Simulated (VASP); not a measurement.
## SrFeO3: accuracy against cost in the smearing and precision settings

Aim: find what the smearing and precision settings change for SrFeO3, and what they cost. The series runs use PBEsol. The smearing tried: ISMEAR = -1, SIGMA = 0.01; ISMEAR = -1, SIGMA = 0.05; ISMEAR = -1, SIGMA = 0.1; ISMEAR = -1, SIGMA = 0.2; ISMEAR = -1, SIGMA = 0.5; ISMEAR = 2, SIGMA = 0.01; ISMEAR = 2, SIGMA = 0.05; ISMEAR = 2, SIGMA = 0.1; ISMEAR = 2, SIGMA = 0.2; ISMEAR = 2, SIGMA = 0.5; ISMEAR = -5. The precision settings tried: PREC = Low; PREC = Medium; PREC = Normal; PREC = Single; PREC = Accurate; LREAL = Auto; ADDGRID = .TRUE.; LASPH = .FALSE.. The start is a computed cell from the Materials Project.

Calculated with VASP 6.6.1; PBEsol, spin-polarised from a ferromagnetic start (one magnetic atom a cell); plane waves and PAW (Sr_sv, Fe, O).

## Step 1: The structure

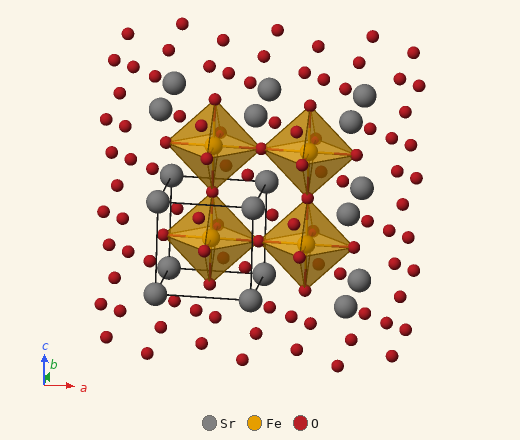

Start, viewed slightly off an axis; strontium grey, iron orange, oxygen red. 2×1×2 cells are drawn. Some periodic images of atoms are drawn too.

Structure file:

```xyz
5
Lattice="3.8288 0.0000 0.0000 0.0000 3.8288 0.0000 0.0000 0.0000 3.8288" Properties=species:S:1:pos:R:3 pbc="T T T"
Sr    0.0000    0.0000    0.0000
Fe    1.9144    1.9144    1.9144
O     0.0000    1.9144    1.9144
O     1.9144    0.0000    1.9144
O     1.9144    1.9144    0.0000
```

## Step 2: Smearing: ISMEAR = -1, SIGMA = 0.01

Smearing steadies the sum over the Fermi surface at the price of an entropy term. PBEsol restores the gradient expansion of exchange and is tuned for the cells of solids.

Contents of INCAR:

```
SYSTEM = SrFeO3
PREC = Accurate
ENCUT = 520
EDIFF = 1E-06
NELM = 100
ISMEAR = -1
SIGMA = 0.01
LREAL = .FALSE.
ALGO = Normal
GGA = PS
NBANDS = 28
ISPIN = 2
MAGMOM = 0 3 0 0 0
LASPH = .TRUE.
LMAXMIX = 4
LORBIT = 11
LWAVE = .FALSE.
LCHARG = .FALSE.
KPAR = 4
ISIF = 2
```

Contents of POSCAR:

```
SrFeO3
1.0
    3.8288137933      0.0000000000      0.0000000000
    0.0000000000      3.8288137933      0.0000000000
    0.0000000000      0.0000000000      3.8288137933
Sr Fe O
1 1 3
Direct
    0.0000000000      0.0000000000      0.0000000000
    0.5000000000      0.5000000000      0.5000000000
    0.0000000000      0.5000000000      0.5000000000
    0.5000000000      0.0000000000      0.5000000000
    0.5000000000      0.5000000000      0.0000000000
```

Contents of KPOINTS:

```
Automatic mesh
0
Gamma
6 6 6
0 0 0
```

PAW data sets: Sr_sv, Fe and O (PBE family, release 64).

Started as:

```sh
> mpirun -np 4 vasp_std
```

The program printed:

```text
[banner, memory and clock lines left out]
running    4 mpi-ranks, on    1 nodes
 distrk:  each k-point on    1 cores,    4 groups
 distr:  one band on    1 cores,    1 groups

 POSCAR found type information on POSCAR SrFeO
 POSCAR found :  3 types and       5 ions
|                                                                             |
|               ----> ADVICE to this user running VASP <----                  |
|                                                                             |
|     You enforced a specific xc type in the INCAR file but a different       |
|     [... a line on the potential file left out ...]
|     I HOPE YOU KNOW WHAT YOU ARE DOING!                                     |
|                                                                             |

 LDA part: xc-table for (Slater+PW92), standard interpolation
 POSCAR, INCAR and KPOINTS ok, starting setup
 FFT: planning ... GRIDC
 FFT: planning ... GRID_SOFT
 FFT: planning ... GRID
 WAVECAR not read
 entering main loop
       N       E                     dE             d eps       ncg     rms          rms(c)
DAV:   1     0.314757153131E+03    0.31476E+03   -0.17917E+04  2240   0.139E+03
DAV:   2    -0.159033154641E+02   -0.33066E+03   -0.30542E+03  2388   0.353E+02
DAV:   3    -0.467684909638E+02   -0.30865E+02   -0.30138E+02  2832   0.119E+02
DAV:   4    -0.477863153962E+02   -0.10178E+01   -0.10124E+01  3432   0.199E+01
DAV:   5    -0.478088421083E+02   -0.22527E-01   -0.22511E-01  2736   0.241E+00    0.335E+01
DAV:   6    -0.508944290829E+02   -0.30856E+01   -0.61134E+01  2920   0.971E+01    0.644E+01
DAV:   7    -0.374332970539E+02    0.13461E+02   -0.36424E+01  2500   0.115E+02    0.163E+01
DAV:   8    -0.366438613441E+02    0.78944E+00   -0.41827E+00  3196   0.256E+01    0.619E+00
DAV:   9    -0.366625152036E+02   -0.18654E-01   -0.33709E-01  3384   0.656E+00    0.309E+00
DAV:  10    -0.366574274909E+02    0.50877E-02   -0.23825E-02  2724   0.124E+00    0.109E+00
DAV:  11    -0.366569491738E+02    0.47832E-03   -0.18121E-03  3156   0.514E-01    0.594E-01
DAV:  12    -0.366566810442E+02    0.26813E-03   -0.32693E-04  3384   0.264E-01    0.352E-01
DAV:  13    -0.366563990957E+02    0.28195E-03   -0.47133E-04  2836   0.386E-01    0.105E-01
DAV:  14    -0.366564238033E+02   -0.24708E-04   -0.66095E-05  3176   0.103E-01    0.530E-02
DAV:  15    -0.366564361532E+02   -0.12350E-04   -0.98634E-06  2992   0.369E-02    0.631E-02
DAV:  16    -0.366564420675E+02   -0.59143E-05   -0.45303E-06  2476   0.413E-02    0.563E-02
DAV:  17    -0.366564482027E+02   -0.61352E-05   -0.58763E-06  2644   0.385E-02    0.485E-02
DAV:  18    -0.366564565670E+02   -0.83643E-05   -0.13867E-05  2768   0.615E-02    0.328E-02
DAV:  19    -0.366564630097E+02   -0.64427E-05   -0.36676E-05  2764   0.103E-01    0.898E-03
DAV:  20    -0.366564639747E+02   -0.96499E-06   -0.63134E-06  2476   0.195E-02
   1 F= -.36656464E+02 E0= -.36655722E+02  d E =-.148387E-02  mag=     3.3071
```

Run time: 34 s. Hardware: 4 MPI ranks of AMD EPYC 7R43, shared host; peak memory 0.66 GiB; 1.9 min of CPU time.

Lines that name or quote the potential files are left out of all logs, and their timing lines are given in words.

OUTCAR, selected parts (step 2):

```text
ion  position               nearest neighbor table
   1  0.000  0.000  0.000-   3 2.71   4 2.71   5 2.71   3 2.71   4 2.71   3 2.71   5 2.71   3 2.71
                             4 2.71   5 2.71   4 2.71   5 2.71   2 3.32   2 3.32   2 3.32   2 3.32
   2  0.500  0.500  0.500-   3 1.91   4 1.91   5 1.91   5 1.91   4 1.91   3 1.91   1 3.32   1 3.32
                             1 3.32   1 3.32   1 3.32   1 3.32   1 3.32   1 3.32
   3  0.000  0.500  0.500-   2 1.91   2 1.91   1 2.71   1 2.71   1 2.71   1 2.71
   4  0.500  0.000  0.500-   2 1.91   2 1.91   1 2.71   1 2.71   1 2.71   1 2.71
   5  0.500  0.500  0.000-   2 1.91   2 1.91   1 2.71   1 2.71   1 2.71   1 2.71

  LATTYP: Found a simple cubic cell.
 ALAT       =     3.8288137933

 Subroutine GETGRP returns: Found 48 space group operations
 (whereof 48 operations were pure point group operations)

The static configuration has the point symmetry O_h .

 Found     20 irreducible k-points:

   k-points           NKPTS =     20   k-points in BZ     NKDIM =     20   number of bands    NBANDS=     28

   dimension x,y,z NGX =    28 NGY =   28 NGZ =   28
   dimension x,y,z NGXF=    56 NGYF=   56 NGZF=   56

   ENCUT  =  520.0 eV  38.22 Ry    6.18 a.u.   7.12  7.12  7.12*2*pi/ulx,y,z

   NELECT =      36.0000    total number of electrons

 k-points in reciprocal lattice and weights: Automatic mesh
   0.00000000  0.00000000  0.00000000       0.005
   0.16666667  0.00000000  0.00000000       0.028
   0.33333333  0.00000000  0.00000000       0.028
   0.50000000  0.00000000  0.00000000       0.014
   0.16666667  0.16666667  0.00000000       0.056
   0.33333333  0.16666667  0.00000000       0.111
   0.50000000  0.16666667  0.00000000       0.056
   0.33333333  0.33333333  0.00000000       0.056
   0.50000000  0.33333333  0.00000000       0.056
[...]
0.50000000  0.50000000  0.33333333       0.028
   0.50000000  0.50000000  0.50000000       0.005

 average (electrostatic) potential at core
       1 -34.8774       2 -46.9157       3 -70.9133       4 -70.9133       5 -70.9133

 E-fermi :   3.6561

 spin component 1
 k-point     1 :       0.0000    0.0000    0.0000
  band No.  band energies     occupation
    ...
     17       1.6601      1.00000
     18       1.6601      1.00000
     19       2.4305      1.00000
     20       2.4305      1.00000
     21       2.4305      1.00000
     22       8.6041      0.00000
     23       8.6041      0.00000
     24       9.6445      0.00000
     25      11.3676      0.00000
     26      11.3676      0.00000
    ...

 k-point     2 :       0.1667    0.0000    0.0000
  band No.  band energies     occupation
    ...
     17       1.8135      1.00000
     18       1.8135      1.00000
     19       2.4616      1.00000
     20       2.4616      1.00000
     21       3.0651      1.00000
     22       9.0822      0.00000
     23       9.0978      0.00000
     24      10.2931      0.00000
     25      11.4088      0.00000
     26      11.7528      0.00000
    ...

 k-point     3 :       0.3333    0.0000    0.0000
  band No.  band energies     occupation
    ...
     16       1.5206      1.00000
     17       1.9076      1.00000
     18       1.9076      1.00000
     19       2.6488      1.00000
     20       2.6488      1.00000
     21       3.8914      0.00000
     22      10.0842      0.00000
     23      10.1902      0.00000
     24      11.4960      0.00000
     25      11.9228      0.00000
    ...

 k-point     4 :       0.5000    0.0000    0.0000
  band No.  band energies     occupation
    ...
     16       1.5207      1.00000
     17       1.9036      1.00000
     18       1.9036      1.00000
     19       2.7733      1.00000
     20       2.7733      1.00000
     21       4.2071      0.00000
     22      10.5933      0.00000
     23      10.8394      0.00000
     24      11.5425      0.00000
     25      12.9974      0.00000
    ...

 k-point     5 :       0.1667    0.1667    0.0000
  band No.  band energies     occupation
    ...
     16       1.7485      1.00000
     17       1.7583      1.00000
     18       1.9734      1.00000
     19       2.4333      1.00000
     20       2.4459      1.00000
     21       3.6865      0.04530
     22       9.4487      0.00000
     23       9.5650      0.00000
     24      10.7117      0.00000
     25      11.7854      0.00000
    ...

 k-point     6 :       0.3333    0.1667    0.0000
  band No.  band energies     occupation
    ...
     16       1.4341      1.00000
     17       2.0805      1.00000
     18       2.2997      1.00000
     19       2.5635      1.00000
     20       2.5741      1.00000
     21       4.4991      0.00000
     22      10.2980      0.00000
     23      10.6621      0.00000
     24      11.7763      0.00000
     25      11.8609      0.00000
    ...

  Total       -1.7878529     -1.7878529     -1.7878529      0.0000000      0.0000000     -0.0000000
  in kB      -51.0328269    -51.0328269    -51.0328269      0.0000000      0.0000000     -0.0000000
  external PRESSURE =     -51.0328269 kB  Pullay stress =       0.0000000 kB

  energy-cutoff  :      520.00
  volume of cell :       56.13
      direct lattice vectors                 reciprocal lattice vectors
     3.828813793  0.000000000  0.000000000     0.261177496  0.000000000  0.000000000
     0.000000000  3.828813793  0.000000000     0.000000000  0.261177496  0.000000000
     0.000000000  0.000000000  3.828813793     0.000000000  0.000000000  0.261177496

 POSITION                                       TOTAL-FORCE (eV/Angst)
 -----------------------------------------------------------------------------------
      0.00000      0.00000      0.00000         0.000000      0.000000      0.000000
      1.91441      1.91441      1.91441         0.000000      0.000000      0.000000
      0.00000      1.91441      1.91441         0.000000      0.000000      0.000000
      1.91441      0.00000      1.91441         0.000000      0.000000      0.000000
      1.91441      1.91441      0.00000         0.000000      0.000000      0.000000
 -----------------------------------------------------------------------------------
    total drift:                                0.000000      0.000000      0.000000

  FREE ENERGIE OF THE ION-ELECTRON SYSTEM (eV)
  ---------------------------------------------------
  free  energy   TOTEN  =       -36.6564639747 eV

  energy  without entropy=      -36.6549801001  energy(sigma->0) =      -36.65572204

 total charge
# of ion       s       p       d       tot
------------------------------------------
    1        1.999   5.766   0.220   7.985
    2        0.430   0.699   6.055   7.184
    3        1.562   3.408   0.000   4.970
    4        1.562   3.408   0.000   4.970
    5        1.562   3.408   0.000   4.970
--------------------------------------------------
tot          7.114  16.690   6.276  30.080

 magnetization (x)
# of ion       s       p       d       tot
------------------------------------------
    1        0.002   0.005   0.006   0.012
    2        0.013   0.009   2.680   2.702
    3        0.010   0.129   0.000   0.139
    4        0.010   0.129   0.000   0.139
    5        0.010   0.129   0.000   0.139
--------------------------------------------------
tot          0.044   0.402   2.686   3.131

[... 6 further parts left out ...]
```

The cell holds one magnetic atom, so no antiferromagnetic order fits into it. Experiment finds antiferromagnetic order in this phase (below 133 K, arxiv:1207.0921), so this ferromagnetic run describes another state. The k-mesh is coarse for a metal. The PAW data sets were made with PBE, which is usual practice but a small mismatch for other functionals. Oxides and halides of Fe are often magnetic insulators, and a metal at this level, without U or exact exchange, may be an artefact.

This step gave:

```yaml
scf_cycles: 20
electrons: 36
bands: 28
irreducible_k_points: 20
symmetry_operations: 48
free_energy_toten: -36.66 eV
energy_at_zero_smearing: -36.66 eV
fermi_energy: 3.656 eV
pressure: -5.103 GPa
moment_of_the_cell_from_the_last_line_of_the_log: 3.307 μB
metallic: yes
```

Spin moment in the PAW sphere by atom:

| atom | spin moment in the PAW sphere (μB) |
| --- | --- |
| Sr1 | 0.01 |
| Fe2 | 2.70 |
| O3 | 0.14 |
| O4 | 0.14 |
| O5 | 0.14 |

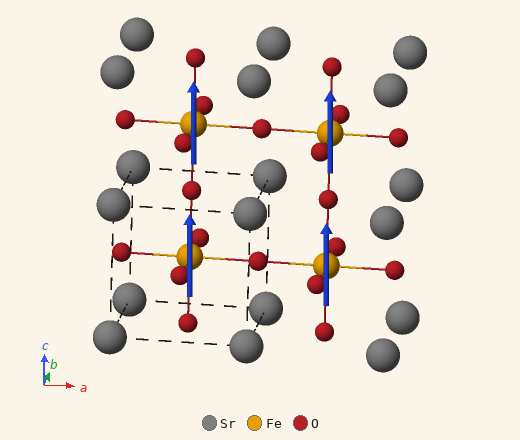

Spin moment in the PAW sphere as arrows, the longest 2.70 μB. Up and down stand for the sign. Arrows give size and sign along the axis of quantisation, drawn up and down the page. 2×1×2 cells are drawn. Some periodic images of atoms are drawn too.

The series starts at -7.3311 eV an atom and -5.10 GPa, after 20 cycles in 34 s. The entropy term T·S comes to 0.30 meV an atom in size.

## Step 3: Smearing: ISMEAR = -1, SIGMA = 0.05

INCAR, as its differences from that of step 2:

```diff
@@ -6,3 +6,3 @@
 ISMEAR = -1
-SIGMA = 0.01
+SIGMA = 0.05
 LREAL = .FALSE.
```

POSCAR is that of step 2.

KPOINTS is that of step 2.

Started as:

```sh
> mpirun -np 4 vasp_std
```

The program printed:

```text
[banner, memory and clock lines left out]
running    4 mpi-ranks, on    1 nodes
[...]
[... a notice as in an earlier step ...]

 LDA part: xc-table for (Slater+PW92), standard interpolation
 POSCAR, INCAR and KPOINTS ok, starting setup
[...]
entering main loop
       N       E                     dE             d eps       ncg     rms          rms(c)
DAV:   1     0.314751720152E+03    0.31475E+03   -0.17917E+04  2240   0.139E+03
DAV:   2    -0.159119141727E+02   -0.33066E+03   -0.30544E+03  2388   0.353E+02
DAV:   3    -0.467812516596E+02   -0.30869E+02   -0.30115E+02  2832   0.119E+02
DAV:   4    -0.477986876451E+02   -0.10174E+01   -0.10121E+01  3432   0.199E+01
[...]
DAV:  14    -0.366687348725E+02   -0.39213E-04   -0.14293E-04  3344   0.149E-01    0.549E-02
DAV:  15    -0.366687306777E+02    0.41949E-05   -0.15004E-05  3180   0.729E-02    0.305E-02
DAV:  16    -0.366687304357E+02    0.24198E-06   -0.24924E-06  2072   0.173E-02
   1 F= -.36668730E+02 E0= -.36658272E+02  d E =-.209173E-01  mag=     3.3530
```

It took 32 s on 4 MPI ranks; peak memory 0.68 GiB.

Parts of OUTCAR (step 3):

```text
  Total       -1.7381670     -1.7381670     -1.7381670     -0.0000000      0.0000000      0.0000000
  in kB      -49.6145839    -49.6145839    -49.6145839     -0.0000000      0.0000000      0.0000000
  external PRESSURE =     -49.6145839 kB  Pullay stress =       0.0000000 kB

  FREE ENERGIE OF THE ION-ELECTRON SYSTEM (eV)
  ---------------------------------------------------
  free  energy   TOTEN  =       -36.6687304357 eV

  energy  without entropy=      -36.6478131342  energy(sigma->0) =      -36.65827178

 magnetization (x)
# of ion       s       p       d       tot
------------------------------------------
    1        0.002   0.005   0.006   0.012
    2        0.013   0.010   2.704   2.727
    3        0.010   0.135   0.000   0.145
    4        0.010   0.135   0.000   0.145
    5        0.010   0.135   0.000   0.145
--------------------------------------------------
tot          0.044   0.421   2.710   3.174

[... 3 parts as in an earlier step ...]

[... 1 further part left out ...]
[key lines of the parts left out:]
E-fermi :   3.6682
```

Against the run before the energy at zero width moves by -0.51 meV an atom and the pressure by +0.14 GPa, after 16 cycles in 32 s. The entropy term T·S comes to 4.18 meV an atom in size.

## Step 4: Smearing: ISMEAR = -1, SIGMA = 0.1

INCAR, as its differences from that of step 3:

```diff
@@ -6,3 +6,3 @@
 ISMEAR = -1
-SIGMA = 0.05
+SIGMA = 0.1
 LREAL = .FALSE.
```

POSCAR is that of step 3.

KPOINTS is that of step 3.

Started as:

```sh
> mpirun -np 4 vasp_std
```

The program printed:

```text
[... set-up lines as in an earlier step ...]
 entering main loop
       N       E                     dE             d eps       ncg     rms          rms(c)
DAV:   1     0.314735925280E+03    0.31474E+03   -0.17917E+04  2240   0.139E+03
DAV:   2    -0.159352421413E+02   -0.33067E+03   -0.30543E+03  2388   0.353E+02
DAV:   3    -0.468101789435E+02   -0.30875E+02   -0.30106E+02  2832   0.119E+02
DAV:   4    -0.478277461074E+02   -0.10176E+01   -0.10121E+01  3432   0.199E+01
[...]
DAV:  14    -0.366954643586E+02   -0.41918E-04   -0.10735E-04  3136   0.780E-02    0.678E-02
DAV:  15    -0.366954550963E+02    0.92622E-05   -0.11499E-05  3188   0.756E-02    0.391E-02
DAV:  16    -0.366954544375E+02    0.65878E-06   -0.70292E-06  3012   0.400E-02
   1 F= -.36695454E+02 E0= -.36663528E+02  d E =-.638521E-01  mag=     3.3125
```

Elapsed: 30 s, on 4 MPI ranks; peak memory 0.66 GiB.

Parts of OUTCAR (step 4):

```text
  Total       -1.7682345     -1.7682345     -1.7682345      0.0000000     -0.0000000      0.0000000
  in kB      -50.4728362    -50.4728362    -50.4728362      0.0000000     -0.0000000      0.0000000
  external PRESSURE =     -50.4728362 kB  Pullay stress =       0.0000000 kB

  FREE ENERGIE OF THE ION-ELECTRON SYSTEM (eV)
  ---------------------------------------------------
  free  energy   TOTEN  =       -36.6954544375 eV

  energy  without entropy=      -36.6316023134  energy(sigma->0) =      -36.66352838

 magnetization (x)
# of ion       s       p       d       tot
------------------------------------------
    1        0.002   0.005   0.006   0.012
    2        0.013   0.009   2.679   2.701
    3        0.010   0.131   0.000   0.141
    4        0.010   0.131   0.000   0.141
    5        0.010   0.131   0.000   0.141
--------------------------------------------------
tot          0.043   0.408   2.684   3.136

[... 3 parts as in an earlier step ...]

[... 1 further part left out ...]
[key lines of the parts left out:]
E-fermi :   3.6682
```

Against the run before the energy at zero width moves by -1.05 meV an atom and the pressure by -0.09 GPa, after 16 cycles in 30 s. The entropy term T·S comes to 12.77 meV an atom in size.

## Step 5: Smearing: ISMEAR = -1, SIGMA = 0.2

INCAR, as its differences from that of step 4:

```diff
@@ -6,3 +6,3 @@
 ISMEAR = -1
-SIGMA = 0.1
+SIGMA = 0.2
 LREAL = .FALSE.
```

POSCAR is that of step 4.

KPOINTS is that of step 4.

Started as:

```sh
> mpirun -np 4 vasp_std
```

The program printed:

```text
[... set-up lines as in an earlier step ...]
 entering main loop
       N       E                     dE             d eps       ncg     rms          rms(c)
DAV:   1     0.314667091591E+03    0.31467E+03   -0.17917E+04  2240   0.139E+03
DAV:   2    -0.160296420945E+02   -0.33070E+03   -0.30539E+03  2388   0.353E+02
DAV:   3    -0.469115013974E+02   -0.30882E+02   -0.30105E+02  2832   0.119E+02
DAV:   4    -0.479305209351E+02   -0.10190E+01   -0.10135E+01  3432   0.199E+01
[...]
DAV:  14    -0.367824567029E+02   -0.11859E-04   -0.69923E-05  2992   0.977E-02    0.722E-02
DAV:  15    -0.367824516691E+02    0.50338E-05   -0.11704E-05  3308   0.624E-02    0.415E-02
DAV:  16    -0.367824513241E+02    0.34494E-06   -0.65470E-06  2904   0.432E-02
   1 F= -.36782451E+02 E0= -.36666310E+02  d E =-.232283E+00  mag=     3.2659
```

The job ended after 30 s (4 MPI ranks; peak memory 0.69 GiB; 96 s of CPU time).

OUTCAR, selected parts (step 5):

```text
  Total       -1.6858255     -1.6858255     -1.6858255      0.0000000      0.0000000     -0.0000000
  in kB      -48.1205373    -48.1205373    -48.1205373      0.0000000      0.0000000     -0.0000000
  external PRESSURE =     -48.1205373 kB  Pullay stress =       0.0000000 kB

  FREE ENERGIE OF THE ION-ELECTRON SYSTEM (eV)
  ---------------------------------------------------
  free  energy   TOTEN  =       -36.7824513241 eV

  energy  without entropy=      -36.5501681724  energy(sigma->0) =      -36.66630975

 magnetization (x)
# of ion       s       p       d       tot
------------------------------------------
    1        0.001   0.004   0.006   0.012
    2        0.013   0.009   2.644   2.666
    3        0.009   0.129   0.000   0.138
    4        0.009   0.129   0.000   0.138
    5        0.009   0.129   0.000   0.138
--------------------------------------------------
tot          0.043   0.400   2.649   3.092

[... 3 parts as in an earlier step ...]

[... 1 further part left out ...]
[key lines of the parts left out:]
E-fermi :   3.6499
```

Against the run before the energy at zero width moves by -0.56 meV an atom and the pressure by +0.24 GPa, after 16 cycles in 30 s. The entropy term T·S comes to 46.46 meV an atom in size.

[end of part 1 of 4]

[Lines on the potential files, build, host, timing and source positions are cut from VASP's logs without a mark.]

[Logs are printed without paths, hosts, clocks, repeated set-up lines and the standing remarks that a program may print on its own settings, such as how far it seeks lower states.]

[Hosts, paths, dates, database ids (printed as entryN), source tags and the programs' standing remarks are cut or masked in the printed files.]

[A measured line is paired with the nearest computed mode of its activity, which favours agreement.]

[In band tables of VASP the shares of atoms and orbitals are scaled to a sum of 1 inside the atoms' spheres.]
